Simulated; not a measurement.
ZrS

Input

```
crystal:
  lattice:
    - [0.0, 2.5706019569, 2.5706019569]
    - [2.5706019569, 0.0, 2.5706019569]
    - [2.5706019569, 2.5706019569, 0.0]
  atoms:
    - { symbol: Zr, position: [0.004839638, 0.004839638, -0.004839638] }
    - { symbol: S, position: [0.4862293733, 0.4862293733, 0.5137706267] }
basis:
  ecutwfc: 420
kpoints:
  mp_grid: { grid: [14, 14, 14] }
hamiltonian:
  xc: pbe
scf:
  occupations: { method: gaussian, width: 0.15 }
output:
  forces: true
  stress: true
  eigenvalues: true
  write_density: true
  write_potential: true
  elf: true
  volumetric_format: npy
```

Run with:

```sh
dft run input.yaml --threads 1 --pin off --max-ram 2048MiB --backend cpu --events-out ev --progress --plain --runs-dir out
```

Below, planes, directions and counts refer to the conventional cell (a = 3.64 Å, b = 3.64 Å, c = 5.14 Å, α = 90.00°, β = 90.00°, γ = 90.00°).

Space group I4mm; changed on purpose from its base cell (mode 6 frozen in at -0.072 Å, equal normal strain along x, y and z -0.0167); not relaxed (largest force 0.7 eV/Å); computed pressure about 8 GPa in this cell.

All numbers below come from DFT PBE, scalar-relativistic, plane waves, PAW.

What can the converged valence pseudo-density and electron localisation function tell about the bonding?

Zr–S (2.47 Å): ρ is about 0.46 e/Å³ halfway; the ELF peaks at about 0.85 in the valence shell of S, 0.8 Å from its nucleus, and is about 0.30 at the midpoint (no shared electron pair shows on this line).
Zr–S (2.67 Å): ρ at the midpoint is about 0.3 e/Å³; the ELF peaks at about 0.80 in the valence shell of S, 0.8 Å from its nucleus, and is about 0.20 at the midpoint (no localised pair shows between them).

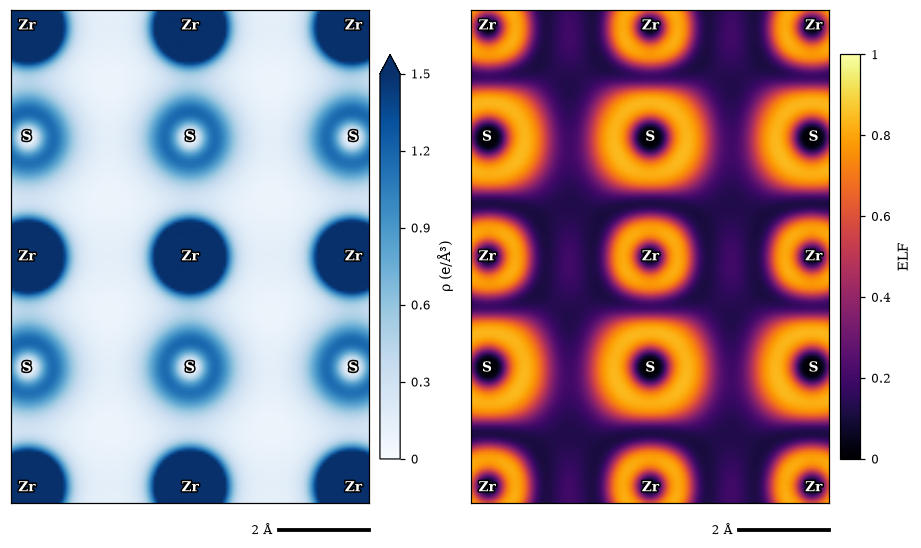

Computed valence pseudo-density and electron localisation function on the (100) plane of the conventional cell, in this order. 

The PBE single point behind this (2 atoms in its input) took 13 s (wall time) on one thread of AMD EPYC 7R43 (Zen 3), with a peak memory of 0.46 GiB. The host was shared with other jobs. The program was a development build.
